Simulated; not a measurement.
# UCCSD(T)/cc-pVTZ (density fitting with cc-pVTZ-jkfit, def2-TZVP-rifit for correlation) run of SO (sulfur oxide)

What is the energy change on altering one bond length of SO (sulfur oxide) at UCCSD(T)/cc-pVTZ (density fitting with cc-pVTZ-jkfit, def2-TZVP-rifit for correlation)? 

Program for the calculation: unnamed code.

13 further runs of the same task are left out: 3 that didn't finish, 10 set aside as unsound or not needed.

**What is known from experiment.**

Sulphur monoxide is a diatomic radical with a X ³Σ⁻ ground state. The ground-state values below come from millimetre-wave to terahertz rotational spectroscopy of the gas at room temperature, the radical being made in a DC discharge [1]. Their uncertainties are one standard deviation.

The rotational constant B of the ground vibrational level is 21523.55568 ± 0.00026 MHz for ³²S¹⁶O, 21102.73094 ± 0.00043 MHz for ³⁴S¹⁶O, 20677.80826 ± 0.00076 MHz for ³²S¹⁷O and 19929.27860 ± 0.00042 MHz for ³²S¹⁸O [1]. Zero-point vibration places B for the main species roughly 0.4% below the equilibrium constant, a difference far larger than the experimental error.

The electron spin-spin constant λ, equal to half the zero-field splitting parameter D, is 158254.386 ± 0.008 MHz (about 5.3 cm⁻¹) in ³²S¹⁶O and 158236.11 ± 0.04 MHz in ³²S¹⁸O [1]. For ¹⁷O in ³²S¹⁷O, the hyperfine structure gives a Fermi contact constant b_F of −39.784 ± 0.017 MHz, a dipolar constant c of 95.359 ± 0.030 MHz and a quadrupole coupling eQq of −3.737 ± 0.078 MHz [1].

Excited states of ³²S¹⁶O were measured by Fourier-transform ultraviolet absorption in a microwave discharge seeded with SO₂ [2]. The term energies of single vibrational levels, counted from the minimum of the ground-state potential, are 39491.262 ± 0.027 cm⁻¹ for A ³Π (v=2), 44954.26 ± 0.16 cm⁻¹ for B ³Σ⁻ (v=5) and 45420.583 ± 0.079 cm⁻¹ for C ³Π (v=1) [2]. They are therefore neither equilibrium term energies nor transition energies from the lowest level. The rotational constants of the same levels are 0.56824 ± 0.00010, 0.4738 ± 0.0005 and 0.56302 ± 0.00024 cm⁻¹ respectively [2].

The spin-orbit constant is 155.416 ± 0.016 cm⁻¹ in A (v=2) and −181.858 ± 0.092 cm⁻¹ in C (v=1), while λ is 3.051 ± 0.012 cm⁻¹ in B (v=8) [2]. The constants given for the B and C levels are deperturbed: the effect of interactions between levels has been removed through a model [2].

Morse potentials give equilibrium bond lengths of 1.77526 ± 0.00005 Å for the B state, valid up to v=14, and 1.65708 ± 0.00006 Å for the C state, valid up to v=4 [2]. Both lengths depend on the assumed form of the curve.

A further absorption band has been tentatively assigned to a ¹Π upper state. Under that assumption the state has an equilibrium term energy of 55397 ± 5 cm⁻¹, a harmonic wavenumber of 1321 ± 5 cm⁻¹ and an equilibrium rotational constant of 0.766 ± 0.010 cm⁻¹ [2]. These three constants stand or fall with the assignment.

Sources

[1] "Rare isotopic species of sulphur monoxide: the rotational spectrum in the THz region" (2015, arXiv:1509.06566)
[2] "Ultraviolet photoabsorption in the $B\,{}^3{\Sigma}^- - X\,{}^3{\Sigma}^-$ and $C\,{}^3{\Pi} - X\,{}^3{\Sigma}^-$ band systems of SO sulphur isotopologues" (2023, arXiv:2301.05230)

This is context; the session makes no direct comparison.

### 1 The structure to begin with

The species is SO (2 atoms), meant as a triplet with charge 0. SMILES: `O=S`. The bond length is the measured one.

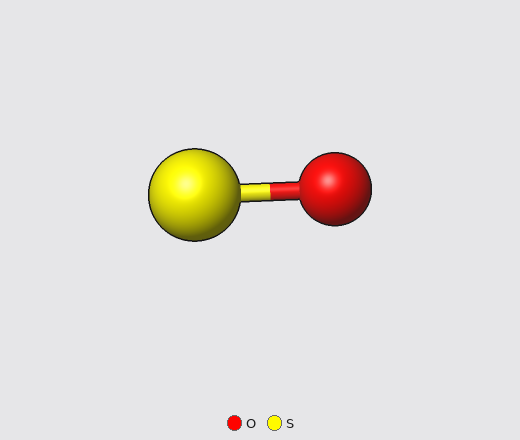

Viewed from a chosen angle; oxygen red, sulfur yellow.

### 2 Energy and gradient at UCCSD(T)/cc-pVTZ (density fitting with cc-pVTZ-jkfit, def2-TZVP-rifit for correlation)

run.yaml reads:

```yaml
basis:
  gaussian:
    orbitals: cc-pVTZ
    fitting:
      mean_field: cc-pVTZ-jkfit
      correlation: def2-TZVP-rifit.json
crystal:
  periodic: [false, false, false]
  atoms:
    - {symbol: O, position_ang: [0.000000, 0.000000, 0.000000]}
    - {symbol: S, position_ang: [0.000000, 0.000000, 1.481087]}
magnetization:
  spin_polarized: true
  initial_magnetization: 2
correlation:
  method: ccsd_t
  electrons: all
output:
  forces: true
  orbitals: {seedname: orbitals}
```

Run with:

```
$ dft run run.yaml --threads 1 --pin off --max-ram 2610MiB --events-out events.jsonl --progress --plain --runs-dir runs
```

Log:

```text
Warning: RAYON_NUM_THREADS=1 ignored (pool sized by the plan → 1); use --threads N
Functional definition: HF
  name "HF"
  exchange = exact_x
  correlation = 0
200 factors; integrals over basis functions are off by at most 7.1e-1 eV
189 factors; integrals over basis functions are off by at most 4.7e-1 eV
mean field evaluation 1: about -12853.1507 eV, gradient 1.9e1 eV
mean field evaluation 2: about -12853.8145 eV, gradient 1.6e1 eV
mean field evaluation 4: about -12854.7318 eV, gradient 8.3e-1 eV
mean field evaluation 8: about -12854.7420 eV, gradient 2.0e-6 eV
mean field evaluation 16: about -12854.3897 eV, gradient 2.3e0 eV
mean field evaluation 32: about -12851.1170 eV, gradient 7.4e-4 eV
mean field -12854.74202991 eV, -472.4030563420 hartree, gradient 2.0e-6 eV, S^2 2.052175; 2 other end points of the search recorded, 0 dependent functions left out
reference -12854.74202991 eV, -472.4030563420 hartree; 13, 11 occupied and 51, 53 virtual orbitals, 189 factors
second order -11.47412335 eV of doubles, -0.00000000 eV of singles
cycle   1  -11.35629685 eV  change    1.2e-1 eV  update   8.9e-2
cycle   2  -11.72046029 eV  change   -3.6e-1 eV  update   2.8e-2
cycle   3  -11.80515329 eV  change   -8.5e-2 eV  update   1.4e-2
cycle   4  -11.79874817 eV  change    6.4e-3 eV  update   3.6e-3
cycle   5  -11.79843243 eV  change    3.2e-4 eV  update   1.5e-3
cycle   6  -11.79859290 eV  change   -1.6e-4 eV  update   5.1e-4
cycle   7  -11.79863005 eV  change   -3.7e-5 eV  update   1.9e-4
cycle   8  -11.79867540 eV  change   -4.5e-5 eV  update   5.5e-5
cycle   9  -11.79866901 eV  change    6.4e-6 eV  update   1.3e-5
cycle  10  -11.79866172 eV  change    7.3e-6 eV  update   4.7e-6
cycle  11  -11.79866568 eV  change   -4.0e-6 eV  update   1.9e-6
cycle  12  -11.79866492 eV  change    7.6e-7 eV  update   9.0e-7
cycle  13  -11.79866591 eV  change   -9.8e-7 eV  update   3.8e-7
perturbative correction -0.52083758 eV, -0.0191404282 hartree
the calculation of the forces begins
Total energy: -12867.06153340 eV, -472.8557897448 hartree
Atom 0 at     0.000000     0.000000     0.000000 Å, force     0.000000    -0.000000    -0.904952 eV/Å
Atom 1 at     0.000000     0.000000     1.481087 Å, force    -0.000000     0.000000     0.904952 eV/Å
Dipole moment:    -0.000000    -0.000000     0.325067 e Å
```

It took 42 s on 1 thread of Arm Neoverse V1, shared host; peak memory 0.38 GiB.

### 3 The distorted shape

Changes to run.yaml since step 2:

```diff
@@ -9,4 +9,4 @@
   atoms:
-    - {symbol: O, position_ang: [0.000000, 0.000000, 0.000000]}
-    - {symbol: S, position_ang: [0.000000, 0.000000, 1.481087]}
+    - {symbol: O, position_ang: [-0.067109, -0.088512, 0.032750]}
+    - {symbol: S, position_ang: [0.020823, -0.029168, 1.428138]}
 magnetization:
```

Run with:

```
$ dft run run.yaml --threads 1 --pin off --max-ram 2610MiB --events-out events.jsonl --progress --plain --runs-dir runs
```

Log:

```text
Warning: RAYON_NUM_THREADS=1 ignored (pool sized by the plan → 1); use --threads N
[... 4 set-up lines as earlier in the session ...]
200 factors; integrals over basis functions are off by at most 7.1e-1 eV
189 factors; integrals over basis functions are off by at most 4.7e-1 eV
mean field evaluation 1: about -12853.1465 eV, gradient 1.9e1 eV
mean field evaluation 2: about -12853.9551 eV, gradient 1.4e1 eV
mean field evaluation 4: about -12854.6580 eV, gradient 7.0e-1 eV
mean field evaluation 8: about -12853.1465 eV, gradient 1.9e1 eV
mean field -12854.66386240 eV, -472.4001837390 hartree, gradient 2.3e-6 eV, S^2 2.043900; 0 other end points of the search recorded, 0 dependent functions left out
reference -12854.66386240 eV, -472.4001837390 hartree; 13, 11 occupied and 51, 53 virtual orbitals, 189 factors
second order -11.25203415 eV of doubles, -0.00000000 eV of singles
cycle   1  -11.23646078 eV  change    1.6e-2 eV  update   8.0e-2
cycle   2  -11.55815622 eV  change   -3.2e-1 eV  update   2.5e-2
cycle   3  -11.62970154 eV  change   -7.2e-2 eV  update   1.3e-2
cycle   4  -11.62266865 eV  change    7.0e-3 eV  update   3.0e-3
cycle   5  -11.62252478 eV  change    1.4e-4 eV  update   1.3e-3
cycle   6  -11.62268271 eV  change   -1.6e-4 eV  update   4.1e-4
cycle   7  -11.62267870 eV  change    4.0e-6 eV  update   1.4e-4
cycle   8  -11.62270553 eV  change   -2.7e-5 eV  update   4.1e-5
cycle   9  -11.62269704 eV  change    8.5e-6 eV  update   1.0e-5
cycle  10  -11.62269393 eV  change    3.1e-6 eV  update   2.9e-6
cycle  11  -11.62269586 eV  change   -1.9e-6 eV  update   1.5e-6
cycle  12  -11.62269488 eV  change    9.9e-7 eV  update   6.5e-7
perturbative correction -0.47533413 eV, -0.0174682072 hartree
the calculation of the forces begins
Total energy: -12866.76189141 eV, -472.8447781047 hartree
Atom 0 at    -0.067109    -0.088512     0.032750 Å, force    -0.434941    -0.293535    -6.902052 eV/Å
Atom 1 at     0.020823    -0.029168     1.428138 Å, force     0.434941     0.293535     6.902052 eV/Å
Dipole moment:     0.018242     0.012312     0.289489 e Å
```

Wall time 41 s (1 thread of Arm Neoverse V1, shared host); peak memory 0.38 GiB.

### 4 Outcome

Level: UCCSD(T)/cc-pVTZ (density fitting with cc-pVTZ-jkfit, def2-TZVP-rifit for correlation).

| quantity | value |
| --- | --- |
| first shape: total energy | -472.85579 Eh |
| first shape: dipole moment (correlated density) | 1.56 D |
| first shape: HOMO energy (Hartree–Fock orbitals) (highest over α and β) | -11.56 eV |
| first shape: LUMO energy (Hartree–Fock orbitals) (lowest over α and β) | 1.32 eV |
| first shape: correlation energy | -452.7 mEh |
| first shape: (T) correction | -19.14 mEh |
| first shape: ⟨S²⟩ of the reference determinant | 2.052 |
| first shape: T1 diagnostic | 0.013 |
| first shape: largest force on an atom | 0.905 eV/Å |
| distorted shape: total energy | -472.84478 Eh |
| distorted shape: dipole moment (correlated density) | 1.39 D |
| distorted shape: HOMO energy (Hartree–Fock orbitals) (highest over α and β) | -11.10 eV |
| distorted shape: LUMO energy (Hartree–Fock orbitals) (lowest over α and β) | 1.72 eV |
| distorted shape: correlation energy | -444.6 mEh |
| distorted shape: (T) correction | -17.47 mEh |
| distorted shape: ⟨S²⟩ of the reference determinant | 2.044 |
| distorted shape: T1 diagnostic | 0.012 |
| distorted shape: largest force on an atom | 6.922 eV/Å |
| energy change with the O1–S2 bond shortened from 1.481 to 1.399 Å | 0.300 eV |

With the O1–S2 bond shortened from 1.481 to 1.399 Å the energy rises by 0.30 eV (28.9 kJ/mol). The first shape isn't relaxed at this level, so the change isn't measured from a minimum. The largest force (first shape) is 0.90 eV/Å: the shape isn't a stationary point for this species at this level. The triples (first shape) make up 4.2 % of the correlation energy. The triples (distorted shape) make up 3.9 % of the correlation energy.
